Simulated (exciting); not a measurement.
## SnS: the S L₂,₃ edge from the Bethe–Salpeter equation

Aim: the S L₂,₃ absorption edge of SnS with the electron–hole interaction treated explicitly, and what each term of the kernel does.

Main program and level: exciting sodium; X-ray absorption, core-level Bethe-Salpeter equation, exchange and statically screened direct term, Tamm-Dancoff, all-electron LAPW+lo LDA.

### Step 1. The starting structure

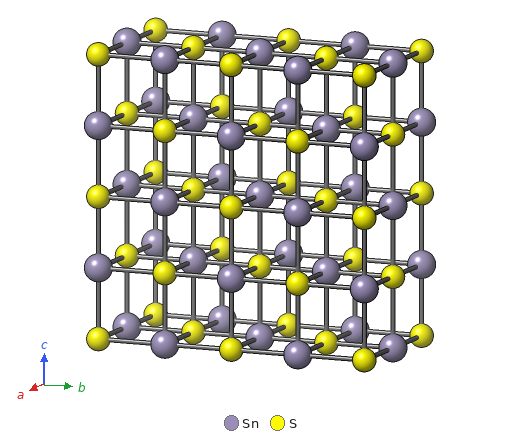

The cell as given, slightly off an axis (tin purple, sulfur yellow). 1×2×2 cells are drawn. This picture shows the conventional cell, with its axes. Some periodic images of atoms are drawn too.

Structure file:

```cif
data_structure
_symmetry_space_group_name_H-M 'P 1'
_symmetry_Int_Tables_number 1
_cell_length_a 4.1012
_cell_length_b 4.1012
_cell_length_c 4.1012
_cell_angle_alpha 60.000
_cell_angle_beta 60.000
_cell_angle_gamma 60.000
_cell_volume 48.78
loop_
_atom_site_label
_atom_site_type_symbol
_atom_site_fract_x
_atom_site_fract_y
_atom_site_fract_z
_atom_site_occupancy
Sn1 Sn 0.50000 0.50000 0.50000 1
S2 S 0.00000 0.00000 0.00000 1
```

Differences between curves are given as r.m.s. difference over r.m.s. height.

### Step 2. Ground state

The species files are the program's own, with muffin-tin radii set in the input.

Input file input.xml:

```
<input>
  <title>SnS</title>
  <structure speciespath="." autormt="false" epslat="1.0e-5">
    <crystal>
      <basevect>0.0000000000 5.4802057604 5.4802057604</basevect>
      <basevect>5.4802057604 0.0000000000 5.4802057604</basevect>
      <basevect>5.4802057604 5.4802057604 0.0000000000</basevect>
    </crystal>
    <species speciesfile="Sn.xml" rmt="2.300">
      <atom coord="0.5000000000 0.5000000000 0.5000000000"/>
    </species>
    <species speciesfile="S.xml" rmt="2.300">
      <atom coord="0.0000000000 0.0000000000 0.0000000000"/>
    </species>
  </structure>
  <groundstate do="fromscratch" xctype="LDA_PW" ngridk="4 4 4" rgkmax="7" gmaxvr="14" nempty="8" swidth="0.001" maxscl="100" epsengy="1e-5"/>
</input>
```

Started as:

```
OMP_NUM_THREADS=1 mpirun -n 4 exciting
```

Numbers of over 12 decimals in the logs are rounded to 6 here.

The program printed:

```text
EXCITING SODIUM started
********************************************************************************
* Ground-state run starting from atomic densities                              *
********************************************************************************
+ Starting initialization                                                      +
[... lattice and species ...]
 Spin treatment                             :    spin-unpolarised
 Number of Bravais lattice symmetries       :      48
[...]
+ Self-consistent loop stopped                                                 +
 STATE.OUT is written
********************************************************************************
* Groundstate module stopped                                                   *
********************************************************************************
 Total time spent (seconds)                 :        13.40
- CAUTION! Warnings have been written in file WARNING.OUT !                    -
| EXCITING SODIUM stopped                                                      =
[key lines of the parts left out:]
Total energy                               :     -6571.79710361
Fermi energy                               :         0.20071490
```

It took 15 s on 4 MPI ranks of Arm Neoverse V1, shared host.

The warnings file holds hints only, no warning.

The mesh shows a gap of 0.64 eV. Core levels (Dirac, from the valence top):

| atom | level | energy (eV) |
| --- | --- | --- |
| S | 1s1/2 | -2391.0 |
| S | 2s1/2 | -204.9 |
| S | 2p1/2 | -151.4 |
| S | 2p3/2 | -150.2 |

### Step 3. A richer basis for the empty states

Each species file gets more local orbitals, built from u and its energy derivative at 0.15 Ha and u at 0.9 Ha.

input.xml is that of step 2.

Input file SPECIES.xml, added lines:

```
<lo l="L">  <!-- L = 0, 1, 2 -->
  <wf matchingOrder="0" trialEnergy="0.1500" searchE="false"/>
  <wf matchingOrder="1" trialEnergy="0.1500" searchE="false"/>
  <wf matchingOrder="0" trialEnergy="0.9000" searchE="false"/>
</lo>
```

Started as:

```
OMP_NUM_THREADS=1 mpirun -n 4 exciting
```

The program printed:

```text
EXCITING SODIUM started
********************************************************************************
* Ground-state run starting from atomic densities                              *
********************************************************************************
+ Starting initialization                                                      +
[... lattice and species ...]
 Spin treatment                             :    spin-unpolarised
 Number of Bravais lattice symmetries       :      48
[...]
+ Self-consistent loop stopped                                                 +
 STATE.OUT is written
********************************************************************************
* Groundstate module stopped                                                   *
********************************************************************************
 Total time spent (seconds)                 :        12.15
- CAUTION! Warnings have been written in file WARNING.OUT !                    -
| EXCITING SODIUM stopped                                                      =
[key lines of the parts left out:]
Total energy                               :     -6571.79736143
Fermi energy                               :         0.20096298
```

Run time: 14 s. Hardware: 4 MPI ranks.

Against the first ground state the total energy moves by -4 meV an atom and the gap by 0.01 eV.

### Step 4. Screening, kernels and BSE for S atom 2

The absorber has 6 Sn at 2.90 Å (octahedral, site symmetry m-3m).

Edit input.xml of step 3 so:

```diff
@@ -15,3 +15,19 @@
   </structure>
-  <groundstate do="fromscratch" xctype="LDA_PW" ngridk="4 4 4" rgkmax="7" gmaxvr="14" nempty="8" swidth="0.001" maxscl="100" epsengy="1e-5"/>
+  <groundstate do="skip" xctype="LDA_PW" ngridk="4 4 4" rgkmax="7" gmaxvr="14" nempty="8" swidth="0.001" maxscl="100" epsengy="1e-5"/>
+  <xs xstype="BSE" ngridk="4 4 4" ngridq="4 4 4" vkloff="0.097 0.273 0.493" rgkmax="7" nempty="23" gqmax="3" lmaxapwwf="5" lmaxemat="3" broad="0.01654" tevout="true">
+    <energywindow intv="5.100 6.763" points="452"/>
+    <screening screentype="full" nempty="41"/>
+    <BSE xas="true" xasspecies="2" xasatom="1" xasedge="L23" bsetype="singlet" nstlxas="1 19"/>
+    <qpointset>
+      <qpoint>0 0 0</qpoint>
+    </qpointset>
+    <plan>
+      <doonly task="xsgeneigvec"/>
+      <doonly task="writepmatxs"/>
+      <doonly task="scrgeneigvec"/>
+      <doonly task="scrwritepmat"/>
+      <doonly task="screen"/>
+      <doonly task="scrcoulint"/>
+    </plan>
+  </xs>
 </input>
```

Input file input.xml for the exchange start (cutoff and plan only):

```
  gqmax="2.5"
  <plan>
    <doonly task="exccoulint"/>
  </plan>
```

Input file input.xml for the last start (plan only):

```
  <plan>
    <doonly task="bse"/>
  </plan>
```

Started as:

```
OMP_NUM_THREADS=1 mpirun -n 4 exciting
OMP_NUM_THREADS=1 mpirun -n 4 exciting
OMP_NUM_THREADS=4 exciting
```

The program printed:

```text
| EXCITING SODIUM started for task xsgeneigvec ( 301)                          =
One-shot GS runs for BSE calculations
One-shot GS runs for k+qmt/2 grids
Info(xsgeneigvec): Generating eigenvectors for Q-point      1
Info(xsgeneigvec): Generation of eigenvectors finished
| EXCITING SODIUM started for task writepmatxs ( 320)                          =
Info(writepmatxs): Momentum matrix elements finished
| EXCITING SODIUM started for task scrgeneigvec ( 401)                         =
One-shot GS runs for BSE calculations
One-shot GS runs for k+qmt/2 grids
[...]
Info(setup_bse_block): Setting up RR part of hamiltonian
Info(setup_bse_block): Singlet spin state
Info(bse): Diagonalizing RR Hamiltonian (TDA)
Info(bse): Invoking Lapack routine ZHEEVR
      7296 eigen solutions found in the interval:
         i1=       1 i2=    7296
Info(bse): Writing excition energies and oscillator strengths to text file.
Info(makespectrum_dist): Making spectrum using formula for coupling with time reversed AR basis.
Info(makespectrum_dist): Using formalism for vanishing momentum transfer.
Info(writederived): Writing quantities derived from the macroscopic dielectric function.
Info(bselauncher): Spectrum finished for iqmt=  1
Info(bselauncher): All done for BSE type singlet
```

The job ended after 14 min (4 MPI ranks).

Wall time by task: xsgeneigvec 3.6 s, writepmatxs 4.7 s, scrgeneigvec 2.4 s, scrwritepmat 1.8 s, screen 35 s, scrcoulint 2.5 min, exccoulint 7.6 min, bse 3.2 min.

The S L₂,₃ spectrum of S atom 2 (energy from the Kohn–Sham onset, core level to the lowest empty state found on the meshes used, 150.70 eV; the shifted mesh sets it, since it comes nearer the band minimum than the ground-state mesh; Im ε scaled to the maximum of the singlet run; cut below the end of the band set):

```csv
E (eV),Im ε
-2.0,0.02
-1.0,0.04
0.0,0.14
1.0,0.18
2.0,0.19
3.0,0.21
4.0,0.17
5.0,0.17
6.0,0.24
7.0,0.32
8.0,0.50
9.0,0.73
10.0,0.94
11.0,0.96
12.0,0.79
13.0,0.78
14.0,0.92
15.0,0.86
16.0,0.82
17.0,0.80
18.0,0.78
```

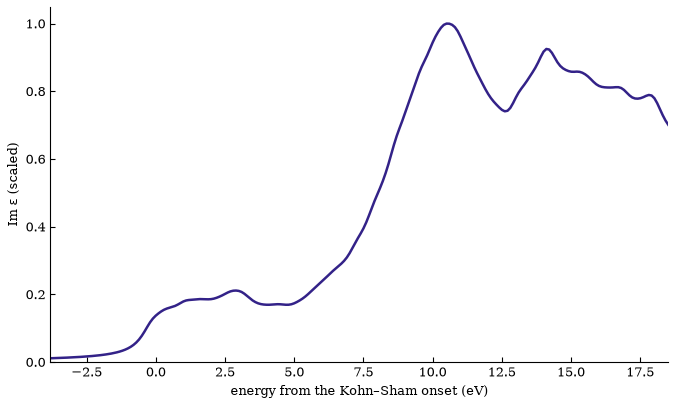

The S L₂,₃ edge of S atom 2.

Maxima (height): 2.9 eV (0.21), 10.5 eV (1.00) and 14.1 eV (0.93).

The Hamiltonian has 7296 rows. The lowest groups of eigenvalues and the brightest ones, on the scale above. Core spinors bring spin-forbidden partners, so dark means forbidden by spin or by symmetry, and the shifted mesh splits states that symmetry would keep together:

```csv
energy (eV),states within 10 meV,relative strength
-0.175,4,0.94
-0.060,4,0.019
-0.038,4,0.061
0.013,4,0.089
0.091,4,0.19
0.226,4,0.33
8.613,6,0.91
9.554,6,0.92
10.422,14,1.00
10.816,6,0.79
13.030,10,0.84
13.964,8,0.83
```

### Step 5. Independent particles

Edit input.xml of step 4 so:

```diff
@@ -19,3 +19,3 @@
     <screening screentype="full" nempty="41"/>
-    <BSE xas="true" xasspecies="2" xasatom="1" xasedge="L23" bsetype="singlet" nstlxas="1 19"/>
+    <BSE xas="true" xasspecies="2" xasatom="1" xasedge="L23" bsetype="IP" nstlxas="1 19"/>
     <qpointset>
@@ -24,8 +24,3 @@
     <plan>
-      <doonly task="xsgeneigvec"/>
-      <doonly task="writepmatxs"/>
-      <doonly task="scrgeneigvec"/>
-      <doonly task="scrwritepmat"/>
-      <doonly task="screen"/>
-      <doonly task="scrcoulint"/>
+      <doonly task="bse"/>
     </plan>
```

Started as:

```
OMP_NUM_THREADS=4 exciting
```

The program printed:

```text
| EXCITING SODIUM started for task bse ( 445)                                  =
Info(bselauncher): Init time:    0.636885
Info(bselauncher): Setting up and diagonalizing BSE Hamiltonian.
Info(bselauncher): Using momentum transfer vectors from list :   1 to  1
Info(bselauncher): Distributing qmt-points over   1 processes.
Info(bselauncher): BSE type: IP
Info(bselauncher): Momentum transfer list index: iqmt=  1
Info(bselauncher): Momentum transfer: vqmtl=   0.000   0.000   0.000
Info(bse): Inspecting occupations...
Info(setranges_modxs): Number of non-reduced k-points:       64
[...]
highest unoccupied state:  32
  Opening gap with a scissor of:      0.000/H      0.000/eV
Info(select_transitions): Number of participating transitions:    7296
Info(bse): Selecting transitions...
Info(bse):bsegap (eV):   150.699844
Info(bse): IP requested, nothing much to do
Info(bse): Writing excition energies and oscillator strengths to text file.
Info(makespectrum_dist): Making spectrum using formula for coupling with time reversed AR basis.
Info(makespectrum_dist): Using formalism for vanishing momentum transfer.
Info(writederived): Writing quantities derived from the macroscopic dielectric function.
Info(bselauncher): Spectrum finished for iqmt=  1
Info(bselauncher): All done for BSE type IP
```

Run time: 1.5 s. Hardware: 4 threads.

Maxima (height): 11.1 eV (0.81), 14.5 eV (0.88), 15.6 eV (0.89), 16.9 eV (0.88) and 18.1 eV (0.88); 1 lower ones aren't listed. The spectrum differs from the singlet run by 21 % r.m.s. The highest maximum lies at 15.6 eV (0.89), against 10.5 eV (1.00).

### Step 6. Exchange alone

Edit input.xml of step 5 so:

```diff
@@ -19,3 +19,3 @@
     <screening screentype="full" nempty="41"/>
-    <BSE xas="true" xasspecies="2" xasatom="1" xasedge="L23" bsetype="IP" nstlxas="1 19"/>
+    <BSE xas="true" xasspecies="2" xasatom="1" xasedge="L23" bsetype="RPA" nstlxas="1 19"/>
     <qpointset>
```

Started as:

```
OMP_NUM_THREADS=4 exciting
```

The program printed:

```text
| EXCITING SODIUM started for task bse ( 445)                                  =
Info(bselauncher): Init time:    0.636925
Info(bselauncher): Setting up and diagonalizing BSE Hamiltonian.
Info(bselauncher): Using momentum transfer vectors from list :   1 to  1
Info(bselauncher): Distributing qmt-points over   1 processes.
Info(bselauncher): BSE type: RPA
Info(bselauncher): Momentum transfer list index: iqmt=  1
Info(bselauncher): Momentum transfer: vqmtl=   0.000   0.000   0.000
Info(bse): Inspecting occupations...
Info(setranges_modxs): Number of non-reduced k-points:       64
[...]
Info(setup_bse_block): Setting up RR part of hamiltonian
Info(setup_bse_block): Using RPA approximation
Info(bse): Diagonalizing RR Hamiltonian (TDA)
Info(bse): Invoking Lapack routine ZHEEVR
      7296 eigen solutions found in the interval:
         i1=       1 i2=    7296
Info(bse): Writing excition energies and oscillator strengths to text file.
Info(makespectrum_dist): Making spectrum using formula for coupling with time reversed AR basis.
Info(makespectrum_dist): Using formalism for vanishing momentum transfer.
Info(writederived): Writing quantities derived from the macroscopic dielectric function.
Info(bselauncher): Spectrum finished for iqmt=  1
Info(bselauncher): All done for BSE type RPA
```

Run time: 3.6 min. Hardware: 4 threads.

Maxima (height): 3.1 eV (0.16), 11.2 eV (0.76), 15.7 eV (0.87), 17.0 eV (0.88) and 18.2 eV (0.89). The spectrum differs from the independent-particle run by 5 % r.m.s. The highest maximum lies at 18.2 eV (0.89), against 15.6 eV (0.89).

### Step 7. Direct term alone

Edit input.xml of step 6 so:

```diff
@@ -19,3 +19,3 @@
     <screening screentype="full" nempty="41"/>
-    <BSE xas="true" xasspecies="2" xasatom="1" xasedge="L23" bsetype="RPA" nstlxas="1 19"/>
+    <BSE xas="true" xasspecies="2" xasatom="1" xasedge="L23" bsetype="triplet" nstlxas="1 19"/>
     <qpointset>
```

Started as:

```
OMP_NUM_THREADS=4 exciting
```

The program printed:

```text
| EXCITING SODIUM started for task bse ( 445)                                  =
Info(bselauncher): Init time:    0.632754
Info(bselauncher): Setting up and diagonalizing BSE Hamiltonian.
Info(bselauncher): Using momentum transfer vectors from list :   1 to  1
Info(bselauncher): Distributing qmt-points over   1 processes.
Info(bselauncher): BSE type: triplet
Info(bselauncher): Momentum transfer list index: iqmt=  1
Info(bselauncher): Momentum transfer: vqmtl=   0.000   0.000   0.000
Info(bse): Inspecting occupations...
[...]
Info(setup_bse_block): Setting up RR part of hamiltonian
Info(setup_bse_block): Triplet spin state
Info(bse): Diagonalizing RR Hamiltonian (TDA)
Info(bse): Invoking Lapack routine ZHEEVR
      7296 eigen solutions found in the interval:
         i1=       1 i2=    7296
Info(bse): Writing excition energies and oscillator strengths to text file.
Info(makespectrum_dist): Making spectrum using formula for coupling with time reversed AR basis.
Info(makespectrum_dist): Using formalism for vanishing momentum transfer.
Info(writederived): Writing quantities derived from the macroscopic dielectric function.
Info(bselauncher): Spectrum finished for iqmt=  1
Info(bselauncher): All done for BSE type triplet
```

Wall time 3 min (4 threads).

Maxima (height): 2.9 eV (0.22), 10.4 eV (1.05) and 14.1 eV (0.93). Against the singlet run the r.m.s. difference is 5 %. The highest maximum lies at 10.4 eV (1.05), against 10.5 eV (1.00).

### Step 8. Broadening

Changed against the first singlet run: half width (eV) from 0.45 to 0.11.

Edit input.xml of step 7 so:

```diff
@@ -16,6 +16,6 @@
   <groundstate do="skip" xctype="LDA_PW" ngridk="4 4 4" rgkmax="7" gmaxvr="14" nempty="8" swidth="0.001" maxscl="100" epsengy="1e-5"/>
-  <xs xstype="BSE" ngridk="4 4 4" ngridq="4 4 4" vkloff="0.097 0.273 0.493" rgkmax="7" nempty="23" gqmax="3" lmaxapwwf="5" lmaxemat="3" broad="0.01654" tevout="true">
-    <energywindow intv="5.100 6.763" points="452"/>
+  <xs xstype="BSE" ngridk="4 4 4" ngridq="4 4 4" vkloff="0.097 0.273 0.493" rgkmax="7" nempty="23" gqmax="3" lmaxapwwf="5" lmaxemat="3" broad="0.00404" tevout="true">
+    <energywindow intv="5.100 6.763" points="1234"/>
     <screening screentype="full" nempty="41"/>
-    <BSE xas="true" xasspecies="2" xasatom="1" xasedge="L23" bsetype="triplet" nstlxas="1 19"/>
+    <BSE xas="true" xasspecies="2" xasatom="1" xasedge="L23" bsetype="singlet" nstlxas="1 19"/>
     <qpointset>
```

Started as:

```
OMP_NUM_THREADS=4 exciting
```

The program printed:

```text
| EXCITING SODIUM started for task bse ( 445)                                  =
Info(bselauncher): Init time:    0.634666
Info(bselauncher): Setting up and diagonalizing BSE Hamiltonian.
Info(bselauncher): Using momentum transfer vectors from list :   1 to  1
Info(bselauncher): Distributing qmt-points over   1 processes.
Info(bselauncher): BSE type: singlet
Info(bselauncher): Momentum transfer list index: iqmt=  1
Info(bselauncher): Momentum transfer: vqmtl=   0.000   0.000   0.000
Info(bse): Inspecting occupations...
[...]
Info(setup_bse_block): Setting up RR part of hamiltonian
Info(setup_bse_block): Singlet spin state
Info(bse): Diagonalizing RR Hamiltonian (TDA)
Info(bse): Invoking Lapack routine ZHEEVR
      7296 eigen solutions found in the interval:
         i1=       1 i2=    7296
Info(bse): Writing excition energies and oscillator strengths to text file.
Info(makespectrum_dist): Making spectrum using formula for coupling with time reversed AR basis.
Info(makespectrum_dist): Using formalism for vanishing momentum transfer.
Info(writederived): Writing quantities derived from the macroscopic dielectric function.
Info(bselauncher): Spectrum finished for iqmt=  1
Info(bselauncher): All done for BSE type singlet
```

Elapsed: 3 min, on 4 threads.

The spectrum differs from the singlet run by 11 % r.m.s. The highest maximum lies at 10.4 eV (1.23), against 10.5 eV (1.00). Only the width of each line changes; the area stays. A table step wider than the lines misses their tops.

```csv
E (eV),first run,this run
-2.0,0.02,0.01
-1.0,0.04,0.01
0.0,0.14,0.14
1.0,0.18,0.22
2.0,0.19,0.17
3.0,0.21,0.25
4.0,0.17,0.15
5.0,0.17,0.13
6.0,0.24,0.22
7.0,0.32,0.23
8.0,0.50,0.49
9.0,0.73,0.75
10.0,0.94,1.11
11.0,0.96,1.03
12.0,0.79,0.77
13.0,0.78,0.87
14.0,0.92,1.17
15.0,0.86,0.84
16.0,0.82,0.80
17.0,0.80,0.84
18.0,0.78,0.96
```

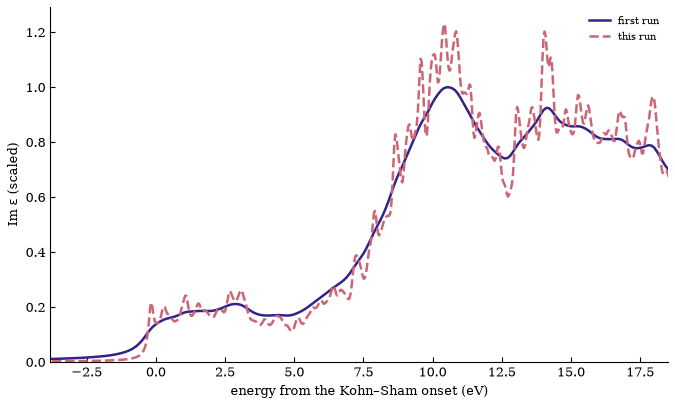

This run beside the first singlet run.

### Step 9. From independent particles to the full kernel

```
      level  curve passes 0.15 (eV)  highest maximum (eV)  its height
         IP                     2.0                  15.6        0.89
        RPA                     2.3                  18.2        0.89
direct only                     0.1                  10.4        1.05
    singlet                     0.3                  10.5        1.00
```

```csv
E (eV),IP,RPA,direct only,singlet
-2.0,0.01,0.01,0.02,0.02
-1.0,0.02,0.02,0.04,0.04
0.0,0.06,0.06,0.15,0.14
1.0,0.13,0.13,0.19,0.18
2.0,0.15,0.15,0.20,0.19
3.0,0.17,0.16,0.22,0.21
4.0,0.13,0.13,0.18,0.17
5.0,0.12,0.12,0.19,0.17
6.0,0.16,0.14,0.26,0.24
7.0,0.20,0.19,0.35,0.32
8.0,0.30,0.27,0.55,0.50
9.0,0.45,0.41,0.81,0.73
10.0,0.63,0.57,1.01,0.94
11.0,0.81,0.75,0.99,0.96
12.0,0.72,0.69,0.80,0.79
13.0,0.67,0.64,0.80,0.78
14.0,0.80,0.76,0.92,0.92
15.0,0.87,0.84,0.84,0.86
16.0,0.87,0.86,0.79,0.82
17.0,0.88,0.88,0.77,0.80
18.0,0.87,0.88,0.74,0.78
```

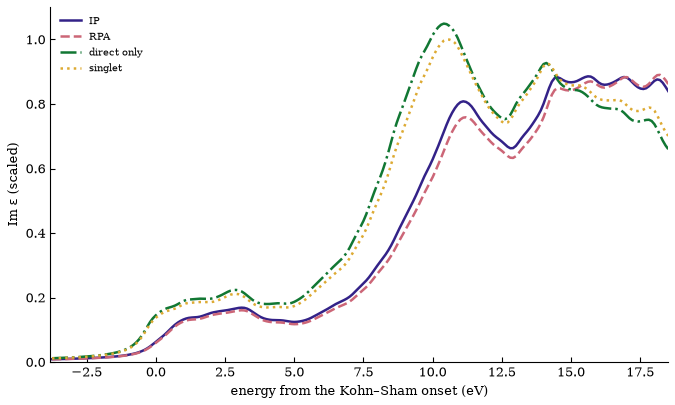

The spectrum at each level.

### Step 10. Results

* absorber and edge: S L₂,₃, atom 2
* surroundings: 6 Sn at 2.90 Å (octahedral, site symmetry m-3m)
* first bright state: -0.17 eV from the Kohn–Sham onset, on this mesh
* highest maximum: 10.5 eV
* cost of the BSE run: 14 min on 4 MPI ranks of Arm Neoverse V1, shared host; the last task ran on as many threads

In words: Is a core exciton bound? Undecided on this mesh: the first bright state (over 5 % of the brightest) lies at -0.17 eV from the Kohn–Sham onset. Changing the half width (eV) from 0.45 to 0.11 alters the spectrum by 11 % r.m.s. Exchange alone changes the independent-particle spectrum by 5 % r.m.s. Leaving exchange out of the full kernel changes the spectrum by 5 % r.m.s. With 64 k points the binding energies are rough, and fine structure above the first lines is partly noise of the mesh. Exchange and the short-range direct term aren't converged in the kernel cutoff. The zero comes from the shifted mesh, which comes near the band minimum without meeting it. The conduction states carry no spin here, so the exchange coupling to the spinor core hole is only partly held. The Kohn–Sham onset, 151 eV, is no photon energy (tabulated edge of the element: 162.5 eV): the scale needs a rigid shift. No quasiparticle correction widens the gap or stretches the bands. Vibrations and energy-dependent lifetimes are left out. The structure is a published determination, not relaxed.

[Banner, clock and machine lines of the logs are left out without a mark of their own.]

[Logs are printed without paths, hosts, clocks, repeated set-up lines and the standing remarks that a program may print on its own settings, such as how far it seeks lower states.]

[Hosts, paths, dates, database ids (printed as entryN), source tags and the programs' standing remarks are cut or masked in the printed files.]
